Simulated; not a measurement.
**Run report: C$_{2}$H$_{6}$INSi, molecular dynamics (part 1 of 2)**

C$_{2}$H$_{6}$INSi, SMILES C[SiH](I)C=N, computed with RKS r2SCAN-d4/def2-SVP.

The geometry comes from this level: PBE0-D4/def2-TZVP.

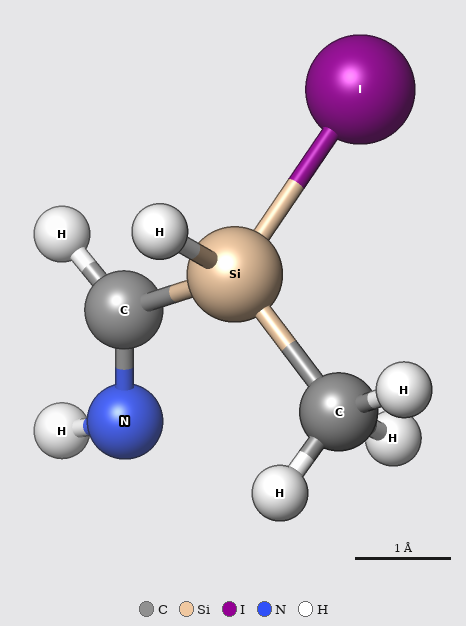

Fig. 1: The starting structure (ball-and-stick view, seen at a tilt). Bond lengths as drawn: C–H 1.09 to 1.10 Å, C–N 1.27 Å, C–Si 1.85 to 1.89 Å, H–N 1.02 Å, H–Si 1.49 Å and I–Si 2.46 Å.

Key numbers

| quantity | value |
| --- | --- |
| outcome | finished |
| mean temperature over the second half | 149 K |
| trajectory | 30 steps, 15 fs |
| ensemble | nvt_nose_hoover |
| temperature in the input | 300 K |
| time step | 0.5 fs |
| potential energy (last step) | −19635.8643 eV |
| mean-field energy (last step) | −19635.7926 eV |
| dispersion energy (last step) | −0.0717 eV |
| SCF solution under orbital rotations (last step) | stable |
| largest force (length of the vector) (last step) | 1.409 eV/Å |
| dipole moment (last step) | 1.57 D |
| hardware | 4 threads of Intel Xeon @ 2.80GHz, 23 GiB of memory available, shared host |
| wall time | 54 s (CPU time 3.3 min) |
| peak memory | 0.21 GiB |

Remarks

So short a trajectory is not equilibrated. The temperature stays far from the 300 K of the thermostat over the second half: the run isn't equilibrated.

Input file
```yaml
crystal:
  periodic: [false, false, false]
  atoms:
    - {symbol: C, position_ang: [-0.294815, 1.532737, -0.457715]}
    - {symbol: Si, position_ang: [0.188758, 0.253846, 0.791486]}
    - {symbol: I, position_ang: [-1.528315, 0.026025, 2.531705]}
    - {symbol: C, position_ang: [0.350236, -1.451080, 0.002224]}
    - {symbol: N, position_ang: [0.207910, -1.538693, -1.255839]}
    - {symbol: H, position_ang: [-1.234795, 1.253980, -0.936258]}
    - {symbol: H, position_ang: [0.475710, 1.592394, -1.230590]}
    - {symbol: H, position_ang: [-0.408660, 2.511436, 0.011183]}
    - {symbol: H, position_ang: [1.447178, 0.587679, 1.507178]}
    - {symbol: H, position_ang: [0.552355, -2.323523, 0.641180]}
    - {symbol: H, position_ang: [0.309738, -2.501800, -1.584056]}
basis:
  gaussian: {orbitals: def2-SVP}
hamiltonian: {xc: {name: r2SCAN}, dispersion: d4}
md: {timestep: 0.5 fs, n_steps: 30, ensemble: nvt_nose_hoover, temperature: 300, initial_velocities: maxwell_boltzmann, seed: 996}
```

Run as:
```bash
dft run in.yaml --threads 4 --pin off --events-out ev --progress --plain --max-ram 10444MiB
```

Output
```
Functional definition: r2SCAN
  name "r2SCAN"
  cite "Furness, Kaplan, Ning, Perdew & Sun, J. Phys. Chem. Lett. 11, 8208 (2020) doi:10.1021/acs.jpclett.0c02405"
  cite "Furness, Kaplan, Ning, Perdew & Sun, J. Phys. Chem. Lett. 11, 9248 (2020) doi:10.1021/acs.jpclett.0c03077"
  parent r2scan
  parameter k0 = 0.174
  parameter k1 = 0.065
  parameter a1 = 4.9479
  exchange = r2scan_x(k0 = k0, k1 = k1, a1 = a1)
  correlation = r2scan_c
1348 factors; their error is unknown
mean field evaluation 1: about -19626.4701 eV, gradient 6.3e1 eV
mean field evaluation 2: about -19605.7628 eV, gradient 1.0e2 eV
mean field evaluation 4: about -19635.7674 eV, gradient 1.2e1 eV
mean field evaluation 8: about -19636.0713 eV, gradient 2.1e-1 eV
mean field evaluation 16: about -19636.0019 eV, gradient 5.7e-4 eV
mean field -19636.00192984 eV, -721.6097611617 hartree, gradient 1.0e-5 eV, S^2 0.000000; 0 other end points of the search recorded, 0 dependent functions left out
the calculation of the forces begins
reference -19636.00194017 eV, -721.6097615410 hartree; 32, 32 occupied and 84, 84 virtual orbitals, 1348 factors
md step     0: t =     0.00 fs  T =   300.0 K  F+E_penalty+E_count = -19636.07363850 eV  E_kin = 0.349002 eV  conserved = -19635.72463650 eV  (30 SCF iters)
these checks for a lower state are left out or cut short: starts, cluster_reference, orbital_swaps, neighbouring_geometries, increment
1348 factors; their error is unknown
mean field -19635.99905577 eV, -721.6096555415 hartree, gradient 1.5e-5 eV, S^2 0.000000; 0 other end points of the search recorded, 0 dependent functions left out
the calculation of the forces begins
reference -19635.99906610 eV, -721.6096559208 hartree; 32, 32 occupied and 84, 84 virtual orbitals, 1348 factors
md step     1: t =     0.50 fs  T =   297.5 K  F+E_penalty+E_count = -19636.07077846 eV  E_kin = 0.346149 eV  conserved = -19635.72462899 eV  (32 SCF iters)
[... from here on the SCF iterations and repeated set-up lines of each step are left out, up to the last step ...]
md step     2: t =     1.00 fs  T =   284.2 K  F+E_penalty+E_count = -19636.05498676 eV  E_kin = 0.330613 eV  conserved = -19635.72437434 eV  (32 SCF iters)
md step     3: t =     1.50 fs  T =   263.2 K  F+E_penalty+E_count = -19636.03019639 eV  E_kin = 0.306202 eV  conserved = -19635.72399561 eV  (32 SCF iters)
md step     4: t =     2.00 fs  T =   239.5 K  F+E_penalty+E_count = -19636.00225338 eV  E_kin = 0.278598 eV  conserved = -19635.72365909 eV  (32 SCF iters)
md step     5: t =     2.50 fs  T =   217.4 K  F+E_penalty+E_count = -19635.97641258 eV  E_kin = 0.252947 eV  conserved = -19635.72347495 eV  (32 SCF iters)
md step     6: t =     3.00 fs  T =   199.6 K  F+E_penalty+E_count = -19635.95563133 eV  E_kin = 0.232199 eV  conserved = -19635.72344983 eV  (32 SCF iters)
md step     7: t =     3.50 fs  T =   186.5 K  F+E_penalty+E_count = -19635.94040760 eV  E_kin = 0.216921 eV  conserved = -19635.72351510 eV  (32 SCF iters)
md step     8: t =     4.00 fs  T =   177.3 K  F+E_penalty+E_count = -19635.92975795 eV  E_kin = 0.206203 eV  conserved = -19635.72359853 eV  (32 SCF iters)
md step     9: t =     4.50 fs  T =   170.8 K  F+E_penalty+E_count = -19635.92231556 eV  E_kin = 0.198709 eV  conserved = -19635.72366780 eV  (32 SCF iters)
md step    10: t =     5.00 fs  T =   166.1 K  F+E_penalty+E_count = -19635.91687524 eV  E_kin = 0.193231 eV  conserved = -19635.72372757 eV  (32 SCF iters)
md step    11: t =     5.50 fs  T =   162.2 K  F+E_penalty+E_count = -19635.91240266 eV  E_kin = 0.188723 eV  conserved = -19635.72378814 eV  (32 SCF iters)
md step    12: t =     6.00 fs  T =   158.4 K  F+E_penalty+E_count = -19635.90792645 eV  E_kin = 0.184221 eV  conserved = -19635.72384273 eV  (32 SCF iters)
md step    13: t =     6.50 fs  T =   153.8 K  F+E_penalty+E_count = -19635.90265358 eV  E_kin = 0.178958 eV  conserved = -19635.72386540 eV  (32 SCF iters)
md step    14: t =     7.00 fs  T =   148.5 K  F+E_penalty+E_count = -19635.89634310 eV  E_kin = 0.172720 eV  conserved = -19635.72382861 eV  (32 SCF iters)
md step    15: t =     7.50 fs  T =   142.9 K  F+E_penalty+E_count = -19635.88968257 eV  E_kin = 0.166199 eV  conserved = -19635.72372854 eV  (32 SCF iters)
md step    16: t =     8.00 fs  T =   138.4 K  F+E_penalty+E_count = -19635.88430011 eV  E_kin = 0.160986 eV  conserved = -19635.72360063 eV  (32 SCF iters)
md step    17: t =     8.50 fs  T =   136.7 K  F+E_penalty+E_count = -19635.88219392 eV  E_kin = 0.159013 eV  conserved = -19635.72351295 eV  (32 SCF iters)
md step    18: t =     9.00 fs  T =   138.9 K  F+E_penalty+E_count = -19635.88472182 eV  E_kin = 0.161577 eV  conserved = -19635.72352609 eV  (31 SCF iters)
md step    19: t =     9.50 fs  T =   144.8 K  F+E_penalty+E_count = -19635.89170873 eV  E_kin = 0.168494 eV  conserved = -19635.72365185 eV  (32 SCF iters)
md step    20: t =    10.00 fs  T =   153.0 K  F+E_penalty+E_count = -19635.90129544 eV  E_kin = 0.177959 eV  conserved = -19635.72383627 eV  (32 SCF iters)
md step    21: t =    10.50 fs  T =   161.0 K  F+E_penalty+E_count = -19635.91073823 eV  E_kin = 0.187315 eV  conserved = -19635.72399462 eV  (32 SCF iters)
md step    22: t =    11.00 fs  T =   167.0 K  F+E_penalty+E_count = -19635.91764562 eV  E_kin = 0.194223 eV  conserved = -19635.72407234 eV  (32 SCF iters)
md step    23: t =    11.50 fs  T =   169.7 K  F+E_penalty+E_count = -19635.92077590 eV  E_kin = 0.197432 eV  conserved = -19635.72407884 eV  (32 SCF iters)
md step    24: t =    12.00 fs  T =   169.1 K  F+E_penalty+E_count = -19635.91993007 eV  E_kin = 0.196696 eV  conserved = -19635.72405849 eV  (32 SCF iters)
md step    25: t =    12.50 fs  T =   165.2 K  F+E_penalty+E_count = -19635.91533332 eV  E_kin = 0.192213 eV  conserved = -19635.72403715 eV  (32 SCF iters)
md step    26: t =    13.00 fs  T =   158.4 K  F+E_penalty+E_count = -19635.90728132 eV  E_kin = 0.184296 eV  conserved = -19635.72399670 eV  (32 SCF iters)
md step    27: t =    13.50 fs  T =   149.2 K  F+E_penalty+E_count = -19635.89639162 eV  E_kin = 0.173592 eV  conserved = -19635.72390511 eV  (32 SCF iters)
md step    28: t =    14.00 fs  T =   138.8 K  F+E_penalty+E_count = -19635.88405827 eV  E_kin = 0.161498 eV  conserved = -19635.72375743 eV  (32 SCF iters)
md step    29: t =    14.50 fs  T =   129.1 K  F+E_penalty+E_count = -19635.87251536 eV  E_kin = 0.150213 eV  conserved = -19635.72358954 eV  (32 SCF iters)
these checks for a lower state are left out or cut short: starts, cluster_reference, orbital_swaps, neighbouring_geometries, increment
1348 factors; their error is unknown
mean field -19635.79257960 eV, -721.6020676819 hartree, gradient 1.6e-5 eV, S^2 0.000000; 0 other end points of the search recorded, 0 dependent functions left out
the calculation of the forces begins
reference -19635.79258994 eV, -721.6020680619 hartree; 32, 32 occupied and 84, 84 virtual orbitals, 1348 factors
1348 factors; their error is unknown
mean field evaluation 256: about -19611.8701 eV, gradient 9.3e1 eV
mean field -19635.79257960 eV, -721.6020676819 hartree, gradient 2.1e-5 eV, S^2 0.000000; 1 other end points of the search recorded, 0 dependent functions left out
the calculation of the forces begins
reference -19635.79258994 eV, -721.6020680619 hartree; 32, 32 occupied and 84, 84 virtual orbitals, 1348 factors
md step    30: t =    15.00 fs  T =   122.3 K  F+E_penalty+E_count = -19635.86430131 eV  E_kin = 0.142219 eV  conserved = -19635.72345837 eV  (32 SCF iters)
```

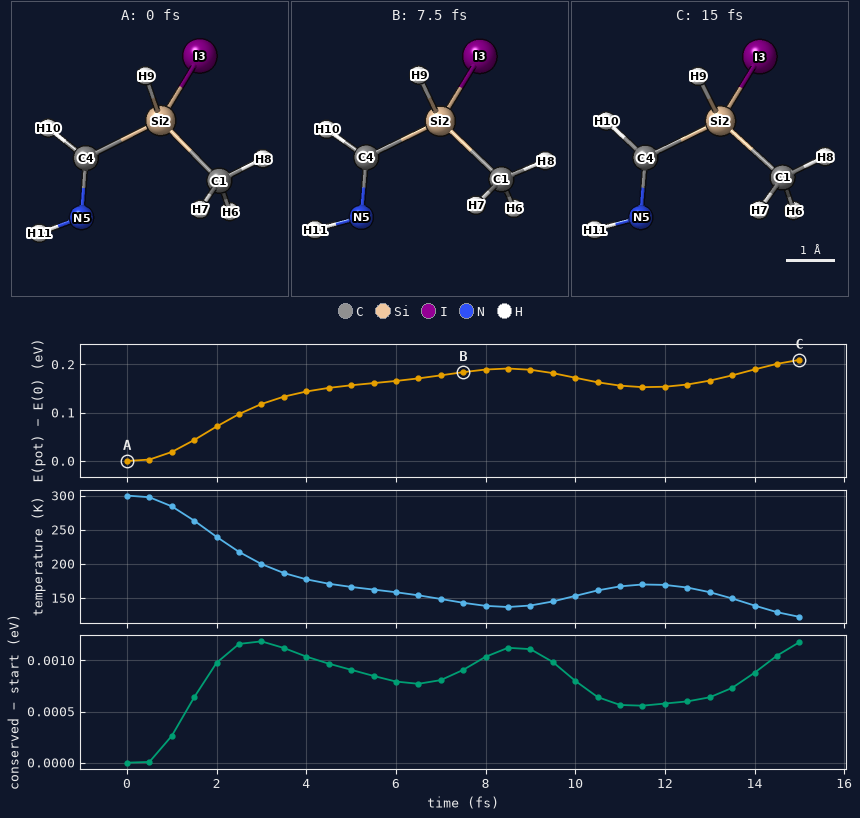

Fig. 2: Frames of the molecular dynamics (ball-and-stick, seen at a tilt) above the curves, on which the letters mark them. The trajectory kept here has 31 frames over 15 fs. The temperature starts at 300 K, ranges from 122 to 300 K and averages 149 K over the second half. The potential energy ends 0.209 eV above its first value. The conserved quantity stays within 0.0012 eV. After an unweighted best fit of the last frame on the first, the root-mean-square displacement is 0.12 Å, and H10 has moved furthest (0.21 Å).

```
Total energy: -19635.86431165 eV, -721.6047037864 hartree
Atom 0 at    -0.324107     1.589690    -0.378509 Å, force     0.443597    -0.035466    -1.337156 eV/Å
Atom 1 at     0.148026     0.223681     0.796919 Å, force     0.415964     0.703909    -0.034431 eV/Å
Atom 2 at    -1.520314     0.030180     2.519135 Å, force    -0.618164    -0.147923     0.655004 eV/Å
Atom 3 at     0.388270    -1.439297     0.010079 Å, force     0.209823    -0.655500     0.557785 eV/Å
Atom 4 at     0.184980    -1.572853    -1.244400 Å, force     0.308263    -1.147807     0.004180 eV/Å
Atom 5 at    -1.282266     1.320711    -0.901642 Å, force     0.385033     0.424459     0.630435 eV/Å
Atom 6 at     0.424519     1.539479    -1.228064 Å, force    -0.383121     0.150496     0.697436 eV/Å
Atom 7 at    -0.303732     2.631636     0.036944 Å, force    -0.260800    -0.777097    -0.197354 eV/Å
Atom 8 at     1.441197     0.399389     1.508598 Å, force     0.136067     0.319918     0.093532 eV/Å
Atom 9 at     0.781601    -2.241350     0.750539 Å, force    -0.442286     0.515867    -1.037359 eV/Å
Atom 10 at     0.422195    -2.556726    -1.522987 Å, force    -0.194376     0.649144    -0.032073 eV/Å
Dipole moment:     0.256408    -0.117421    -0.167159 e Å
```

Trajectory as extended XYZ (Å, eV, eV/Å), 19 of the 31 frames kept, from step=0 to step=30
```
11
Properties=species:S:1:pos:R:3:forces:R:3 step=0 time_fs=0.0 energy=-19636.07364 temperature=300.0
C    -0.2948    1.5327   -0.4577    0.0476  -0.1040   0.1241
Si    0.1888    0.2538    0.7915    0.0921  -0.0141  -0.0085
I    -1.5283    0.0260    2.5317   -0.1757  -0.0171   0.1788
C     0.3502   -1.4511    0.0022    0.0177   0.1425   0.2840
N     0.2079   -1.5387   -1.2558   -0.1355   0.3593  -0.6354
H    -1.2348    1.2540   -0.9363   -0.2677  -0.0839  -0.1508
H     0.4757    1.5924   -1.2306    0.2118   0.0110  -0.2218
H    -0.4087    2.5114    0.0112   -0.0374   0.2931   0.1105
H     1.4472    0.5877    1.5072    0.1250   0.0517   0.0695
H     0.5524   -2.3235    0.6412    0.0822  -0.3307   0.3063
H     0.3097   -2.5018   -1.5841    0.0400  -0.3078  -0.0565
11
Properties=species:S:1:pos:R:3:forces:R:3 step=2 time_fs=1.0 energy=-19636.05499 temperature=284.2
C    -0.2972    1.5368   -0.4521   -0.0676   0.1694  -0.0842
Si    0.1852    0.2504    0.7905    0.2376   0.1521   0.2378
I    -1.5276    0.0263    2.5307   -0.2077  -0.0312   0.2113
C     0.3533   -1.4445    0.0028    0.0759  -0.5266   0.5299
N     0.2061   -1.5427   -1.2525   -0.2007   1.1627  -0.5144
H    -1.2570    1.2641   -0.9243    0.1763  -0.0252  -0.0573
H     0.4968    1.5757   -1.2206   -0.1875   0.0507  -0.0120
H    -0.4171    2.5335    0.0084    0.1017  -0.1278  -0.0385
H     1.4569    0.5635    1.5159   -0.0443   0.0482  -0.0453
H     0.5631   -2.3424    0.6351    0.0155   0.1918   0.1090
H     0.3235   -2.4886   -1.5682    0.1007  -1.0641  -0.3362
11
Properties=species:S:1:pos:R:3:forces:R:3 step=3 time_fs=1.5 energy=-19636.03020 temperature=263.2
C    -0.2984    1.5388   -0.4493   -0.1150   0.2899  -0.1829
Si    0.1835    0.2486    0.7900    0.3078   0.2355   0.3573
I    -1.5272    0.0265    2.5302   -0.2235  -0.0382   0.2275
C     0.3549   -1.4413    0.0032    0.1016  -0.8456   0.6171
N     0.2051   -1.5444   -1.2510   -0.2220   1.4188  -0.4854
H    -1.2677    1.2691   -0.9185    0.3834  -0.0007  -0.0158
H     0.5069    1.5675   -1.2158   -0.3785   0.0759   0.0840
H    -0.4210    2.5443    0.0070    0.1664  -0.3231  -0.1026
H     1.4617    0.5515    1.5201   -0.1262   0.0489  -0.1007
H     0.5685   -2.3515    0.6325   -0.0157   0.4356   0.0249
H     0.3307   -2.4854   -1.5613    0.1217  -1.2971  -0.4235
```
